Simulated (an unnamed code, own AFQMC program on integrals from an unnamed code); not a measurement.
**CHSi (doublet): AFQMC on the coupled-cluster ladder at distance Si1–C2 = 1.726 Å, 6-31G**

Aim: compute CHSi (doublet) with auxiliary-field quantum Monte Carlo on the same integrals as coupled cluster, and set the energies side by side.

The runs use the unnamed code, Gaussian basis, and an in-house AFQMC program on its integrals; all values are calculated; 6-31G, frozen cores.

Plan: Full CI; PBE (unrestricted); r2SCAN (unrestricted); PBE0 (unrestricted); B3LYP (unrestricted); wB97M-V (unrestricted); B2PLYP (unrestricted); CCSD(T) on UHF; Full CI; Full CI (quartet); CCSDT(Q) on UHF; CCSDTQ on UHF; Phaseless AFQMC, CISD trial on UHF; Phaseless AFQMC, single-determinant trial on UHF; Free-projection AFQMC, CISD trial on UHF; Phaseless AFQMC, CISD trial on UHF.

7 further runs of the same task are left out: 2 for a known fault of the program, 5 that didn't finish. Runs told in other sessions of the task aren't counted.

## 1. The system

The geometry derives from a PBE0/def2-TZVP stationary point (not a proven minimum). One bond is set to the value named and the two fragments are kept rigid.

3 atoms, charge 0, spin multiplicity 2.

Atoms are counted from 1 here; the program's logs count them from 0.

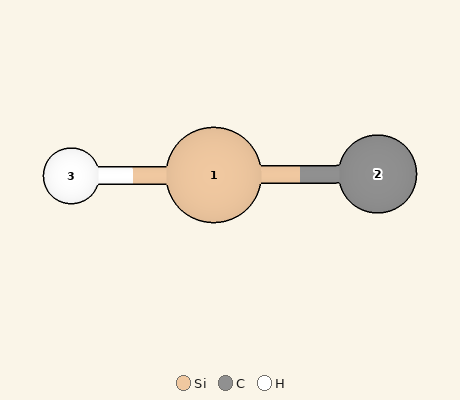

The structure; silicon light orange, carbon grey, hydrogen white; atoms are numbered from 1 in the order of the file.

## 2. Full CI

Input file in.yaml:

```yaml
crystal:
  periodic: [false, false, false]
  atoms:
    - {symbol: Si, position_ang: [0.000000, 0.000000, 0.075579]}
    - {symbol: C, position_ang: [0.000000, 0.000000, -1.650691]}
    - {symbol: H, position_ang: [0.000000, 0.000000, 1.575112]}
basis:
  gaussian: {orbitals: 6-31G}
magnetization: {spin_polarized: false, initial_magnetization: 1}
correlation: {method: fci, electrons: outside_noble_gas}
```

Command:

```sh
$ dft run in.yaml --threads 1 --pin off --events-out ev --progress --plain --max-ram 24576MiB --backend cuda --devices 0, --max-vram 18GiB
```

Output (excerpt; [...] marks lines left out):

```text
Functional definition: HF
  name "HF"
  cite "Fock, Z. Phys. 61, 126 (1930) doi:10.1007/BF01340294"
  parent pbe
[...]
505 factors; integrals over basis functions are off by at most 5.3e-8 eV
[...]
mean field -8899.87564176 eV, -327.0643972823 hartree, gradient 1.9e-6 eV, S^2 0.750000; 10 other end points of the search recorded, 0 dependent functions left out
[...]
determinant -8899.87564176 eV, -327.0643972823 hartree, with singles and doubles -8904.33896416 eV, -327.2284213553 hartree
determinant -8899.06684035 eV, -327.0346743787 hartree, with singles and doubles -8904.35999963 eV, -327.2291943943 hartree
determinant -8899.87564176 eV, -327.0643972823 hartree, with singles and doubles -8904.33795865 eV, -327.2283844034 hartree
determinant -8899.06684035 eV, -327.0346743787 hartree, with singles and doubles -8904.36799476 eV, -327.2294882101 hartree
unrestricted determinant -8900.99842296 eV, -327.1056587302 hartree, S^2 2.1436
6 core orbitals not correlated: weight in the atoms' cores, before any rotation towards them, 1.000 or more for the frozen orbitals, at most 0.000 for the correlated occupied ones
reference -8899.87564176 eV, -327.0643972823 hartree; 5, 4 occupied and 13, 14 virtual orbitals, 505 factors
state -8904.66876899 eV, -327.2405414590 hartree
6 core orbitals not correlated: weight in the atoms' cores, before any rotation towards them, 1.000 or more for the frozen orbitals, at most 0.000 for the correlated occupied ones
state -8904.67043655 eV, -327.2406027407 hartree
Total energy: -8904.67043655 eV, -327.2406027407 hartree
```

Run time: 21 s. Hardware: 1 × NVIDIA H100 80GB HBM3 with 1 thread of AMD EPYC 7R13 (Zen 3), shared host; peak host memory 1.5 GiB.

From the report: 6,551,776 determinants, symmetry A1.

## 3. PBE (unrestricted)

Edit in.yaml of step 2 so:

```diff
@@ -8,3 +8,4 @@
   gaussian: {orbitals: 6-31G}
-magnetization: {spin_polarized: false, initial_magnetization: 1}
-correlation: {method: fci, electrons: outside_noble_gas}
+magnetization: {spin_polarized: true, initial_magnetization: 1}
+hamiltonian: {xc: {name: PBE}}
+output: {orbitals: {seedname: orbitals}}
```

Command:

```sh
$ dft run in.yaml --threads 1 --pin off --events-out ev --progress --plain --max-ram 8192MiB --backend cpu
```

Output:

```text
Functional definition: PBE
  name "PBE"
  cite "Perdew, Burke & Ernzerhof, Phys. Rev. Lett. 77, 3865 (1996) doi:10.1103/PhysRevLett.77.3865"
  parent pbe
  parameter kappa = 0.804
  parameter beta = 0.06672455060314922
  exchange = pbe_x(kappa = kappa, mu = beta*pi^2/3)
  correlation = pbe_c(beta = beta)
299 factors; integrals over basis functions are off by at most 1.6e-4 eV
mean field evaluation 1: about -8908.7516 eV, gradient 3.7e1 eV
mean field evaluation 2: about -8841.5136 eV, gradient 7.1e1 eV
mean field evaluation 4: about -8917.0174 eV, gradient 7.8e0 eV
mean field evaluation 8: about -8917.4079 eV, gradient 8.1e-2 eV
mean field evaluation 16: about -8917.4066 eV, gradient 2.2e-5 eV
mean field evaluation 32: about -8916.8630 eV, gradient 8.7e-1 eV
mean field -8917.40659146 eV, -327.7086478010 hartree, gradient 2.2e-5 eV, S^2 0.751329; 6 other end points of the search recorded, 0 dependent functions left out
reference -8917.40661870 eV, -327.7086488019 hartree; 11, 10 occupied and 13, 14 virtual orbitals, 299 factors
Total energy: -8917.40661870 eV, -327.7086488019 hartree
```

Wall time 0.9 s (1 thread of AMD EPYC 7R13 (Zen 3), shared host); peak memory 1.5 GiB.

From the report: ⟨S²⟩ of the determinant 0.751 (pure doublet: 0.75).

## 4. r2SCAN (unrestricted)

Edit in.yaml of step 3 so:

```diff
@@ -9,3 +9,2 @@
 magnetization: {spin_polarized: true, initial_magnetization: 1}
-hamiltonian: {xc: {name: PBE}}
-output: {orbitals: {seedname: orbitals}}
+hamiltonian: {xc: {name: r2SCAN}}
```

Same command.

Output (excerpt; [...] marks lines left out):

```text
Functional definition: r2SCAN
  name "r2SCAN"
  cite "Furness, Kaplan, Ning, Perdew & Sun, J. Phys. Chem. Lett. 11, 8208 (2020) doi:10.1021/acs.jpclett.0c02405"
  cite "Furness, Kaplan, Ning, Perdew & Sun, J. Phys. Chem. Lett. 11, 9248 (2020) doi:10.1021/acs.jpclett.0c03077"
  parent r2scan
[...]
299 factors; integrals over basis functions are off by at most 1.6e-4 eV
[...]
mean field -8921.26150495 eV, -327.8503132586 hartree, gradient 2.2e-5 eV, S^2 0.753492; 6 other end points of the search recorded, 0 dependent functions left out
reference -8921.26151424 eV, -327.8503136001 hartree; 11, 10 occupied and 13, 14 virtual orbitals, 299 factors
Total energy: -8921.26151424 eV, -327.8503136001 hartree
```

Run time: 2.2 s. Hardware: 1 thread of AMD EPYC 7R13 (Zen 3), shared host; peak memory 1.5 GiB.

From the report: ⟨S²⟩ of the determinant 0.753 (pure doublet: 0.75).

## 5. PBE0 (unrestricted)

Edit in.yaml of step 4 so:

```diff
@@ -9,2 +9,3 @@
 magnetization: {spin_polarized: true, initial_magnetization: 1}
-hamiltonian: {xc: {name: r2SCAN}}
+hamiltonian: {xc: {name: PBE0}}
+output: {orbitals: {seedname: orbitals}}
```

The command is unchanged.

Output (excerpt; [...] marks lines left out):

```text
Functional definition: PBE0
  name "PBE0"
  cite "Adamo & Barone, J. Chem. Phys. 110, 6158 (1999) doi:10.1063/1.478522"
  cite "Perdew, Burke & Ernzerhof, Phys. Rev. Lett. 77, 3865 (1996) doi:10.1103/PhysRevLett.77.3865"
  parent pbe
[...]
299 factors; integrals over basis functions are off by at most 1.6e-4 eV
[...]
mean field -8917.80319464 eV, -327.7232226989 hartree, gradient 2.3e-5 eV, S^2 0.751812; 3 other end points of the search recorded, 0 dependent functions left out
reference -8917.80321513 eV, -327.7232234519 hartree; 11, 10 occupied and 13, 14 virtual orbitals, 299 factors
Total energy: -8917.80321513 eV, -327.7232234519 hartree
```

Run time: 0.72 s. Hardware: 1 thread of AMD EPYC 7R13 (Zen 3), shared host; peak memory 1.5 GiB.

From the report: ⟨S²⟩ of the determinant 0.752 (pure doublet: 0.75).

## 6. B3LYP (unrestricted)

Edit in.yaml of step 5 so:

```diff
@@ -9,3 +9,2 @@
 magnetization: {spin_polarized: true, initial_magnetization: 1}
-hamiltonian: {xc: {name: PBE0}}
-output: {orbitals: {seedname: orbitals}}
+hamiltonian: {xc: {name: B3LYP}}
```

Same command.

Output (excerpt; [...] marks lines left out):

```text
Functional definition: B3LYP
  name "B3LYP"
  cite "Stephens, Devlin, Chabalowski & Frisch, J. Phys. Chem. 98, 11623 (1994) doi:10.1021/j100096a001"
  cite "Becke, Phys. Rev. A 38, 3098 (1988) doi:10.1103/PhysRevA.38.3098"
  cite "Lee, Yang & Parr, Phys. Rev. B 37, 785 (1988) doi:10.1103/PhysRevB.37.785"
  cite "Vosko, Wilk & Nusair, Can. J. Phys. 58, 1200 (1980) doi:10.1139/p80-159"
[...]
299 factors; integrals over basis functions are off by at most 1.6e-4 eV
[...]
mean field -8923.15995129 eV, -327.9200798748 hartree, gradient 1.1e-5 eV, S^2 0.751762; 4 other end points of the search recorded, 0 dependent functions left out
reference -8923.16013464 eV, -327.9200866128 hartree; 11, 10 occupied and 13, 14 virtual orbitals, 299 factors
Total energy: -8923.16013464 eV, -327.9200866128 hartree
```

Wall time 0.85 s (1 thread of AMD EPYC 7R13 (Zen 3), shared host); peak memory 1.5 GiB.

From the report: ⟨S²⟩ of the determinant 0.752 (pure doublet: 0.75).

## 7. wB97M-V (unrestricted)

Edit in.yaml of step 6 so:

```diff
@@ -9,2 +9,3 @@
 magnetization: {spin_polarized: true, initial_magnetization: 1}
-hamiltonian: {xc: {name: B3LYP}}
+hamiltonian: {xc: {name: wB97M-V}}
+output: {orbitals: {seedname: orbitals}}
```

Same command.

Output (excerpt; [...] marks lines left out):

```text
Functional definition: wB97M-V
  name "wB97M-V"
  cite "Mardirossian & Head-Gordon, J. Chem. Phys. 144, 214110 (2016) doi:10.1063/1.4952647"
  cite "Becke, J. Chem. Phys. 107, 8554 (1997) doi:10.1063/1.475007"
  cite "Vydrov & Van Voorhis, J. Chem. Phys. 133, 244103 (2010) doi:10.1063/1.3521275"
  # Of w^i u^j: cxij and so on, Table III.
[...]
  gx(w, u) = 1 - cx + cx01*u + cx10*w
  gss(w, u) = css00 + css04*u^4 + css10*w + css20*w^2 + css43*w^4*u^3
  gos(w, u) = cos00 + cos10*w + (cos20 + cos21*u)*w^2 + (cos60 + cos61*u)*w^6
[...]
      + integral(e_c_pw_mod_opposite_spin*gos(b97_w_opposite, b97_u_opposite)) + vv10(b, c)
299 factors; integrals over basis functions are off by at most 1.6e-4 eV
116 factors; integrals over basis functions are off by at most 4.2e-6 eV
[...]
mean field -8921.42828885 eV, -327.8564424539 hartree, gradient 3.6e-5 eV, S^2 0.753815; 3 other end points of the search recorded, 0 dependent functions left out
reference -8921.42831974 eV, -327.8564435893 hartree; 11, 10 occupied and 13, 14 virtual orbitals, 299 factors
Total energy: -8921.42831974 eV, -327.8564435893 hartree
```

Wall time 2.5 s (1 thread of AMD EPYC 7R13 (Zen 3), shared host); peak memory 1.5 GiB.

From the report: ⟨S²⟩ of the determinant 0.754 (pure doublet: 0.75).

## 8. B2PLYP (unrestricted)

Edit in.yaml of step 7 so:

```diff
@@ -9,3 +9,3 @@
 magnetization: {spin_polarized: true, initial_magnetization: 1}
-hamiltonian: {xc: {name: wB97M-V}}
-output: {orbitals: {seedname: orbitals}}
+hamiltonian: {xc: {name: B2PLYP}}
+correlation: {electrons: outside_noble_gas}
```

Same command.

Output (excerpt; [...] marks lines left out):

```text
Functional definition: B2PLYP
  name "B2PLYP"
  cite "Grimme, J. Chem. Phys. 124, 034108 (2006) doi:10.1063/1.2148954"
  cite "Becke, Phys. Rev. A 38, 3098 (1988) doi:10.1103/PhysRevA.38.3098"
  cite "Lee, Yang & Parr, Phys. Rev. B 37, 785 (1988) doi:10.1103/PhysRevB.37.785"
[...]
299 factors; integrals over basis functions are off by at most 1.6e-4 eV
[...]
mean field -8915.85722558 eV, -327.6517096548 hartree, gradient 2.0e-6 eV, S^2 0.769106; 6 other end points of the search recorded, 0 dependent functions left out
6 core orbitals not correlated: weight in the atoms' cores, before any rotation towards them, 1.000 or more for the frozen orbitals, at most 0.000 for the correlated occupied ones
reference -8915.85734318 eV, -327.6517139769 hartree; 5, 4 occupied and 13, 14 virtual orbitals, 299 factors
second order -5.63726178 eV of doubles, -0.00000000 eV of singles
Total energy: -8917.37940387 eV, -327.7076486752 hartree
```

Wall time 1.1 s (1 thread of AMD EPYC 7R13 (Zen 3), shared host); peak memory 1.5 GiB.

From the report: ⟨S²⟩ of the determinant 0.769 (pure doublet: 0.75).

## 9. CCSD(T) on UHF

Edit in.yaml of step 8 so:

```diff
@@ -9,3 +9,2 @@
 magnetization: {spin_polarized: true, initial_magnetization: 1}
-hamiltonian: {xc: {name: B2PLYP}}
-correlation: {electrons: outside_noble_gas}
+correlation: {method: ccsd_t, electrons: outside_noble_gas, hamiltonian_folder: ham}
```

Command:

```sh
$ dft run in.yaml --threads 1 --pin off --events-out ev --progress --plain --max-ram 24576MiB --backend cuda --devices 0, --max-vram 18GiB
```

Output (excerpt; [...] marks lines left out):

```text
Functional definition: HF
  name "HF"
  cite "Fock, Z. Phys. 61, 126 (1930) doi:10.1007/BF01340294"
  parent pbe
[...]
299 factors; integrals over basis functions are off by at most 1.6e-4 eV
[...]
mean field -8900.99833799 eV, -327.1056556076 hartree, gradient 2.8e-6 eV, S^2 2.143589; 12 other end points of the search recorded, 0 dependent functions left out
determinant -8900.99833799 eV, -327.1056556076 hartree, with singles and doubles -8904.27758688 eV, -327.2261657817 hartree
determinant -8900.23022834 eV, -327.0774280987 hartree, with singles and doubles -8904.31854073 eV, -327.2276708080 hartree
determinant -8900.10290691 eV, -327.0727491224 hartree, with singles and doubles -8904.31198369 eV, -327.2274298413 hartree
determinant -8899.89358969 eV, -327.0650568566 hartree, with singles and doubles -8904.34098113 eV, -327.2284954775 hartree
[...]
determinant -8900.99833799 eV, -327.1056556076 hartree, with singles and doubles -8904.36189406 eV, -327.2292640134 hartree
determinant -8900.23022834 eV, -327.0774280987 hartree, with singles and doubles -8904.35310485 eV, -327.2289410158 hartree
determinant -8900.10290691 eV, -327.0727491224 hartree, with singles and doubles -8904.33143644 eV, -327.2281447164 hartree
determinant -8899.89358969 eV, -327.0650568566 hartree, with singles and doubles -8904.33976544 eV, -327.2284508015 hartree
6 core orbitals not correlated: weight in the atoms' cores, before any rotation towards them, 1.000 or more for the frozen orbitals, at most 0.000 for the correlated occupied ones
reference -8899.89358969 eV, -327.0650568566 hartree; 5, 4 occupied and 13, 14 virtual orbitals, 299 factors
second order -3.96542962 eV of doubles, -0.00000000 eV of singles
cycle   1  -4.44617995 eV  change   -4.2e-6 eV  update   2.7e-6
perturbative correction -0.22791390 eV, -0.0083756814 hartree
Total energy: -8904.56768354 eV, -327.2368266374 hartree
```

It took 12 s on 1 × NVIDIA H100 80GB HBM3 with 1 thread of AMD EPYC 7R13 (Zen 3), shared host; peak host memory 1.5 GiB.

From the report: ⟨S²⟩ of the determinant 0.755 (pure doublet: 0.75); correlation -4.6741 eV; T1 0.034; largest double amplitude 0.16.

This run also writes the integrals to the folder ham.

## 10. Full CI

Input file in.yaml:

```yaml
hamiltonian:
  integrals:
    folder: ../ham
correlation: {method: fci}
```

Same command.

Output:

```text
Functional definition: HF
  name "HF"
  cite "Fock, Z. Phys. 61, 126 (1930) doi:10.1007/BF01340294"
  parent pbe
  exchange = exact_x
  correlation = 0
reference -8899.89358969 eV, -327.0650568566 hartree; 5, 4 occupied and 13, 14 virtual orbitals, 299 factors
state -8904.66863957 eV, -327.2405367029 hartree
Total energy: -8904.66863957 eV, -327.2405367029 hartree
```

Wall time 12 s (1 × NVIDIA H100 80GB HBM3 with 1 thread of AMD EPYC 7R13 (Zen 3), shared host); peak host memory 1.5 GiB.

From the report: 26,218,080 determinants.

## 11. Full CI (quartet)

Input file in.yaml:

```yaml
crystal:
  periodic: [false, false, false]
  atoms:
    - {symbol: Si, position_ang: [0.000000, 0.000000, 0.075579]}
    - {symbol: C, position_ang: [0.000000, 0.000000, -1.650691]}
    - {symbol: H, position_ang: [0.000000, 0.000000, 1.575112]}
basis:
  gaussian: {orbitals: 6-31G}
magnetization: {spin_polarized: false, initial_magnetization: 3}
correlation: {method: fci, electrons: outside_noble_gas}
```

Launched as before.

Output (excerpt; [...] marks lines left out):

```text
Functional definition: HF
  name "HF"
  cite "Fock, Z. Phys. 61, 126 (1930) doi:10.1007/BF01340294"
  parent pbe
[...]
505 factors; integrals over basis functions are off by at most 5.3e-8 eV
[...]
mean field -8898.51307946 eV, -327.0143240413 hartree, gradient 1.1e-6 eV, S^2 3.750000; 17 other end points of the search recorded, 0 dependent functions left out
[...]
determinant -8898.51307946 eV, -327.0143240413 hartree, with singles and doubles -8901.74005240 eV, -327.1329131096 hartree
determinant -8898.27444486 eV, -327.0055543815 hartree, with singles and doubles -8902.13330311 eV, -327.1473648066 hartree
determinant -8897.29412129 eV, -326.9695281550 hartree, with singles and doubles -8901.20817129 eV, -327.1133668393 hartree
determinant -8898.51307946 eV, -327.0143240413 hartree, with singles and doubles -8901.74495336 eV, -327.1330932166 hartree
determinant -8898.27444486 eV, -327.0055543815 hartree, with singles and doubles -8902.27595131 eV, -327.1526070312 hartree
unrestricted determinant -8898.98125189 eV, -327.0315290610 hartree, S^2 4.3079
6 core orbitals not correlated: weight in the atoms' cores, before any rotation towards them, 1.000 or more for the frozen orbitals, at most 0.000 for the correlated occupied ones
reference -8898.51307946 eV, -327.0143240413 hartree; 6, 3 occupied and 12, 15 virtual orbitals, 505 factors
state -8902.69740502 eV, -327.1680951693 hartree
6 core orbitals not correlated: weight in the atoms' cores, before any rotation towards them, 1.000 or more for the frozen orbitals, at most 0.000 for the correlated occupied ones
state -8902.69932523 eV, -327.1681657358 hartree
Total energy: -8902.69932523 eV, -327.1681657358 hartree
```

It took 14 s on 1 × NVIDIA H100 80GB HBM3 with 1 thread of AMD EPYC 7R13 (Zen 3), shared host; peak host memory 1.5 GiB.

From the report: 3,772,608 determinants, symmetry A1.

## 12. CCSDT(Q) on UHF

Edit in.yaml of step 11 so:

```diff
@@ -8,3 +8,3 @@
   gaussian: {orbitals: 6-31G}
-magnetization: {spin_polarized: false, initial_magnetization: 3}
-correlation: {method: fci, electrons: outside_noble_gas}
+magnetization: {spin_polarized: true, initial_magnetization: 1}
+correlation: {method: ccsdt_q, electrons: outside_noble_gas}
```

The command is unchanged.

Output (excerpt; [...] marks lines left out):

```text
Functional definition: HF
  name "HF"
  cite "Fock, Z. Phys. 61, 126 (1930) doi:10.1007/BF01340294"
  parent pbe
[...]
505 factors; integrals over basis functions are off by at most 5.3e-8 eV
[...]
mean field -8900.99842296 eV, -327.1056587303 hartree, gradient 2.9e-6 eV, S^2 2.143583; 12 other end points of the search recorded, 0 dependent functions left out
determinant -8900.99842296 eV, -327.1056587303 hartree, with singles and doubles -8904.27767406 eV, -327.2261689856 hartree
determinant -8900.23031479 eV, -327.0774312759 hartree, with singles and doubles -8904.31862909 eV, -327.2276740551 hartree
determinant -8900.10299676 eV, -327.0727524245 hartree, with singles and doubles -8904.31207524 eV, -327.2274332054 hartree
determinant -8899.89368069 eV, -327.0650602009 hartree, with singles and doubles -8904.34106993 eV, -327.2284987407 hartree
[...]
determinant -8900.23031479 eV, -327.0774312759 hartree, with singles and doubles -8904.35319644 eV, -327.2289443817 hartree
determinant -8900.10299676 eV, -327.0727524245 hartree, with singles and doubles -8904.33152815 eV, -327.2281480868 hartree
determinant -8899.89368069 eV, -327.0650602009 hartree, with singles and doubles -8904.33985398 eV, -327.2284540553 hartree
6 core orbitals not correlated: weight in the atoms' cores, before any rotation towards them, 1.000 or more for the frozen orbitals, at most 0.000 for the correlated occupied ones
reference -8899.89368069 eV, -327.0650602009 hartree; 5, 4 occupied and 13, 14 virtual orbitals, 505 factors
second order -3.96545275 eV of doubles, -0.00000000 eV of singles
cycle   1  -4.03629696 eV  change   -7.1e-2 eV  update   1.2e-1
[...]
cycle  21  -4.69640137 eV  change    3.1e-7 eV  update   2.4e-7
perturbative correction -0.04343593 eV, -0.0015962411 hartree
Total energy: -8904.63351800 eV, -327.2392460091 hartree
```

It took 9.5 s on 1 × NVIDIA H100 80GB HBM3 with 1 thread of AMD EPYC 7R13 (Zen 3), shared host; peak host memory 1.5 GiB.

From the report: ⟨S²⟩ of the determinant 0.755 (pure doublet: 0.75); correlation -4.7398 eV; T1 0.034; largest double amplitude 0.17.

## 13. CCSDTQ on UHF

Edit in.yaml of step 12 so:

```diff
@@ -9,2 +9,2 @@
 magnetization: {spin_polarized: true, initial_magnetization: 1}
-correlation: {method: ccsdt_q, electrons: outside_noble_gas}
+correlation: {method: ccsdtq, electrons: outside_noble_gas}
```

Launched as before.

Output (excerpt; [...] marks lines left out):

```text
Functional definition: HF
  name "HF"
  cite "Fock, Z. Phys. 61, 126 (1930) doi:10.1007/BF01340294"
  parent pbe
[...]
505 factors; integrals over basis functions are off by at most 5.3e-8 eV
[...]
mean field -8900.99842296 eV, -327.1056587303 hartree, gradient 2.9e-6 eV, S^2 2.143583; 12 other end points of the search recorded, 0 dependent functions left out
determinant -8900.99842296 eV, -327.1056587303 hartree, with singles and doubles -8904.27767406 eV, -327.2261689856 hartree
determinant -8900.23031479 eV, -327.0774312759 hartree, with singles and doubles -8904.31862909 eV, -327.2276740551 hartree
determinant -8900.10299676 eV, -327.0727524245 hartree, with singles and doubles -8904.31207524 eV, -327.2274332054 hartree
determinant -8899.89368069 eV, -327.0650602009 hartree, with singles and doubles -8904.34106993 eV, -327.2284987407 hartree
[...]
determinant -8900.99842296 eV, -327.1056587303 hartree, with singles and doubles -8904.36198119 eV, -327.2292672154 hartree
determinant -8900.23031479 eV, -327.0774312759 hartree, with singles and doubles -8904.35319644 eV, -327.2289443817 hartree
determinant -8900.10299676 eV, -327.0727524245 hartree, with singles and doubles -8904.33152815 eV, -327.2281480868 hartree
determinant -8899.89368069 eV, -327.0650602009 hartree, with singles and doubles -8904.33985398 eV, -327.2284540553 hartree
6 core orbitals not correlated: weight in the atoms' cores, before any rotation towards them, 1.000 or more for the frozen orbitals, at most 0.000 for the correlated occupied ones
reference -8899.89368069 eV, -327.0650602009 hartree; 5, 4 occupied and 13, 14 virtual orbitals, 505 factors
second order -3.96545275 eV of doubles, -0.00000000 eV of singles
cycle   1  -4.03629840 eV  change   -7.1e-2 eV  update   1.2e-1
[...]
cycle  22  -4.73722788 eV  change    1.5e-7 eV  update   5.0e-7
Total energy: -8904.63090857 eV, -327.2391501144 hartree
```

It took 22 s on 1 × NVIDIA H100 80GB HBM3 with 1 thread of AMD EPYC 7R13 (Zen 3), shared host; peak host memory 1.5 GiB.

From the report: ⟨S²⟩ of the determinant 0.755 (pure doublet: 0.75); correlation -4.7372 eV; T1 0.034; largest double amplitude 0.17.

(Part 1 of 2 ends here.)
